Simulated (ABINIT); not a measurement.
# RbH (Fm-3m): G0W0 in ABINIT against the exchange cutoff, part 2 of 2

Aim: move the exchange cutoff of a G0W0 run on RbH (Fm-3m) over a wide range.

ABINIT 10.8.3; LDA and many-body steps on it, plane waves. Known limits of the many-body steps: not at the basis limit; no spin-orbit coupling.

So far. Step 2 (Screening, 4×4×4 mesh, 36 bands, screening to 106.1 eV): Local fields lower ε∞ by 13 %.

The database entry behind the starting cell differs from later determinations by our own check (0.1 to 0.3 % short, probably kX units), so it need not match the best structure at ambient conditions.

### 5. 12.4 Ha

Level of this step: G0W0 on LDA, plane waves, norm-conserving pseudopotentials (ABINIT).

The self-energy is evaluated for the states that the input lists, and the levels follow from it, in one-shot runs by the linearised quasiparticle equation.

Contents of run.abi:

```
acell 3*1.0 Angstrom
rprim 
  0.000000000000 3.018500000000 3.018500000000
  3.018500000000 0.000000000000 3.018500000000
  3.018500000000 3.018500000000 0.000000000000
ntypat 2
znucl 37 1
natom 2
typat 1 2
xred 
  0.000000000000 0.000000000000 0.000000000000
  0.500000000000 0.500000000000 0.500000000000
pp_dirpath "pseudos"
pseudos "Rb.upf, H.upf"
ecut 31
ngkpt 4 4 4
nshiftk 1
shiftk 0 0 0
kptopt 1
chksymbreak 0
istwfk *1
occopt 1
irdwfk 1
optdriver 4
nband 36
gwcalctyp 0
ecutsigx 12.4
symsigma 1
nkptgw 2
kptgw 
  0.5000000000 0.0000000000 0.0000000000
  0.0000000000 0.0000000000 0.0000000000
bdgw 
  3 8
  2 9
ecuteps 3.9
irdscr 1
ppmodel 1
indata_prefix "in"
outdata_prefix "out"
tmpdata_prefix "tmp"
```

Started as:

```sh
$ OMP_NUM_THREADS=1 mpirun -n 4 abinit run.abi > log
```

The program printed:

```text
.Version 10.8.3 of ABINIT. v10.8.2 released Aug 2026.

 Symmetries : space group Fm -3 m (#225); Bravais cF (face-center cubic)
[... echo of the input left out ...]
== DATASET  1 ==================================================================
-   mpi_nproc: 4, omp_nthreads: 1 (-1 if OMP is not activated)

--- !DatasetInfo
iteration_state: {dtset: 1, }
dimensions: {natom: 2, nkpt: 8, mband: 36, nsppol: 1, nspinor: 1, nspden: 1, mpw: 3119, }
cutoff_energies: {ecut:  31.0, pawecutdg:  -1.0, }
[...]
Band     E0 <VxcDFT>   SigX SigC(E0)      Z dSigC/dE  Sig(E)    E-E0       E
[...]
8   6.044  -8.470  -3.306  -3.064   0.823  -0.215  -6.742   1.729   7.772
        9   6.044  -8.470  -3.306  -3.064   0.823  -0.215  -6.742   1.729   7.772

== END DATASET(S) ==============================================================
================================================================================

 -outvars: echo values of variables after computation  --------
           etotal      0.0000000000E+00
            nband          36
             nkpt           8
          spgroup         225
 [... the other variables as echoed above ...]

 Calculation completed.
```

The job ended after 3.1 s (4 MPI ranks of Arm Neoverse V2, shared host; peak memory 0.51 GiB).

This step gave:

* G0W0 gap on the points computed: 4.944 eV
* starting gap on the mesh: 2.536 eV
* k of the valence top: 0.5, 0, 0
* k of the conduction bottom: 0.5, 0, 0
* least direct G0W0 gap on the computed points: 4.944 eV

The gap on the mesh goes from 2.54 eV to 4.94 eV, a correction of +2.41 eV.

### 6. 21.7 Ha

Changes to run.abi since step 5:

```diff
@@ -26,3 +26,3 @@
 gwcalctyp 0
-ecutsigx 12.4
+ecutsigx 21.7
 symsigma 1
```

The program printed:

```text
.Version 10.8.3 of ABINIT. v10.8.2 released Aug 2026.

 Symmetries : space group Fm -3 m (#225); Bravais cF (face-center cubic)
[... echo of the input left out ...]
== DATASET  1 ==================================================================
-   mpi_nproc: 4, omp_nthreads: 1 (-1 if OMP is not activated)

--- !DatasetInfo
iteration_state: {dtset: 1, }
dimensions: {natom: 2, nkpt: 8, mband: 36, nsppol: 1, nspinor: 1, nspden: 1, mpw: 3119, }
cutoff_energies: {ecut:  31.0, pawecutdg:  -1.0, }
[...]
Band     E0 <VxcDFT>   SigX SigC(E0)      Z dSigC/dE  Sig(E)    E-E0       E
[...]
8   6.044  -8.470  -3.307  -3.064   0.823  -0.215  -6.742   1.728   7.771
        9   6.044  -8.470  -3.307  -3.064   0.823  -0.215  -6.742   1.728   7.771

== END DATASET(S) ==============================================================
================================================================================

 -outvars: echo values of variables after computation  --------
           etotal      0.0000000000E+00
            nband          36
             nkpt           8
          spgroup         225
 [... the other variables as echoed above ...]

 Calculation completed.
```

Elapsed: 3.2 s, on 4 MPI ranks; peak memory 0.59 GiB.

This step gave:

```yaml
g0w0_gap_on_the_points_computed: 4.944 eV
starting_gap_on_the_mesh: 2.536 eV
k_of_the_valence_top: 0.5, 0, 0
k_of_the_conduction_bottom: 0.5, 0, 0
least_direct_g0w0_gap_on_the_computed_points: 4.944 eV
```

Against the run before, the gap moves by +0.000 eV.

### 7. 31 Ha

Changes to run.abi since step 6:

```diff
@@ -26,3 +26,3 @@
 gwcalctyp 0
-ecutsigx 21.7
+ecutsigx 31
 symsigma 1
```

The program printed:

```text
.Version 10.8.3 of ABINIT. v10.8.2 released Aug 2026.

 Symmetries : space group Fm -3 m (#225); Bravais cF (face-center cubic)
[... echo of the input left out ...]
== DATASET  1 ==================================================================
-   mpi_nproc: 4, omp_nthreads: 1 (-1 if OMP is not activated)

--- !DatasetInfo
iteration_state: {dtset: 1, }
dimensions: {natom: 2, nkpt: 8, mband: 36, nsppol: 1, nspinor: 1, nspden: 1, mpw: 3119, }
cutoff_energies: {ecut:  31.0, pawecutdg:  -1.0, }
[...]
Band     E0 <VxcDFT>   SigX SigC(E0)      Z dSigC/dE  Sig(E)    E-E0       E
[...]
8   6.044  -8.470  -3.307  -3.064   0.823  -0.215  -6.742   1.728   7.771
        9   6.044  -8.470  -3.307  -3.064   0.823  -0.215  -6.742   1.728   7.771

== END DATASET(S) ==============================================================
================================================================================

 -outvars: echo values of variables after computation  --------
           etotal      0.0000000000E+00
            nband          36
             nkpt           8
          spgroup         225
 [... the other variables as echoed above ...]

 Calculation completed.
```

The job ended after 3.4 s (4 MPI ranks; peak memory 0.5 GiB).

This step gave:

```yaml
g0w0_gap_on_the_points_computed: 4.944 eV
starting_gap_on_the_mesh: 2.536 eV
k_of_the_valence_top: 0.5, 0, 0
k_of_the_conduction_bottom: 0.5, 0, 0
least_direct_g0w0_gap_on_the_computed_points: 4.944 eV
```

Against the run before, the gap moves by +0.000 eV.

### 8. Side by side

Times are wall times on 4 MPI ranks of Arm Neoverse V2, shared host, good to a factor of about two. A run's time includes the screening step that it read.

| run | mesh | bands | screening cutoff (eV) | DFT gap (eV) | gap on the mesh (eV) | direct (eV) | ε∞ used | time |
| --- | --- | --- | --- | --- | --- | --- | --- | --- |
| 3.1 Ha | 4×4×4 | 36 | 106.1 | 2.536 | 4.895 | 4.895 | 2.90 | 6.7 s |
| 6.2 Ha | 4×4×4 | 36 | 106.1 | 2.536 | 4.936 | 4.936 | 2.90 | 7 s |
| 12.4 Ha | 4×4×4 | 36 | 106.1 | 2.536 | 4.944 | 4.944 | 2.90 | 7.1 s |
| 21.7 Ha | 4×4×4 | 36 | 106.1 | 2.536 | 4.944 | 4.944 | 2.90 | 7.2 s |
| 31 Ha | 4×4×4 | 36 | 106.1 | 2.536 | 4.944 | 4.944 | 2.90 | 7.3 s |

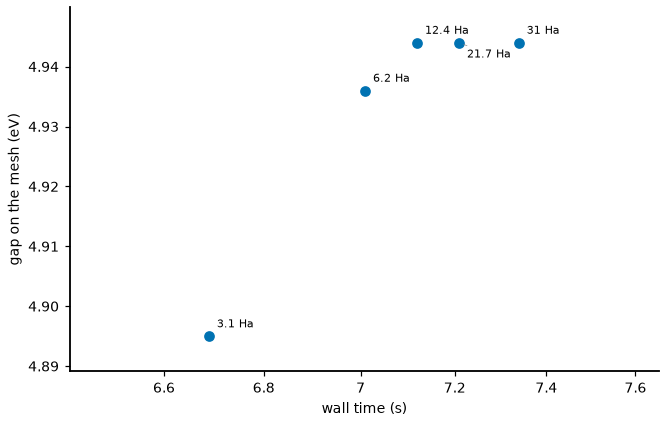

Result against wall time.

### 9. Outcome

| Property | Result |
| --- | --- |
| 3.1 Ha | 4.895 eV |
| 6.2 Ha | 4.936 eV |
| 12.4 Ha | 4.944 eV |
| 21.7 Ha | 4.944 eV |
| 31 Ha | 4.944 eV |
| known limits | not at the basis limit; no spin-orbit coupling |

What this shows: The setting moved: exchange cutoff. From 3.1 Ha to 31 Ha the gap moves by +0.05 eV. It holds to 0.03 eV from 6.2 Ha on. Bands and screening cutoff are coupled, so a series along one setting does not show full convergence. Below the screening cutoff the correlation part is cut too. Bands and cutoff are finite, so the gap is not at the basis limit. The miss can reach some tenths of an eV and take either sign; the mesh is an error of its own. In the G0W0 runs levels were corrected at 2 k points alone, so a gap called «on the mesh» is the least over those, and an edge elsewhere would be missed. The many-body steps are scalar-relativistic: spin-orbit coupling is not in them.

[Paths, hosts, dates, memory and timing lines, banners, echoed tables and standing remarks are left out of the program output.]

[Logs are printed without paths, hosts, clocks, repeated set-up lines and the standing remarks that a program may print on its own settings, such as how far it seeks lower states.]

[Runs of the session that timed out or met a known fault of the program may be left out.]

[Hosts, paths, dates, database ids (printed as entryN), source tags and the programs' standing remarks are cut or masked in the printed files.]

[G0W0 gaps are taken among the corrected bands and points alone; a level outside them can change the order at an edge.]

[Where the unnamed code stands beside ABINIT at settings called matched, ABINIT's density can come from a denser mesh and the files from another edition; pairs whose starting gaps differed by over 0.03 eV were left out, so agreement reads better than it is.]
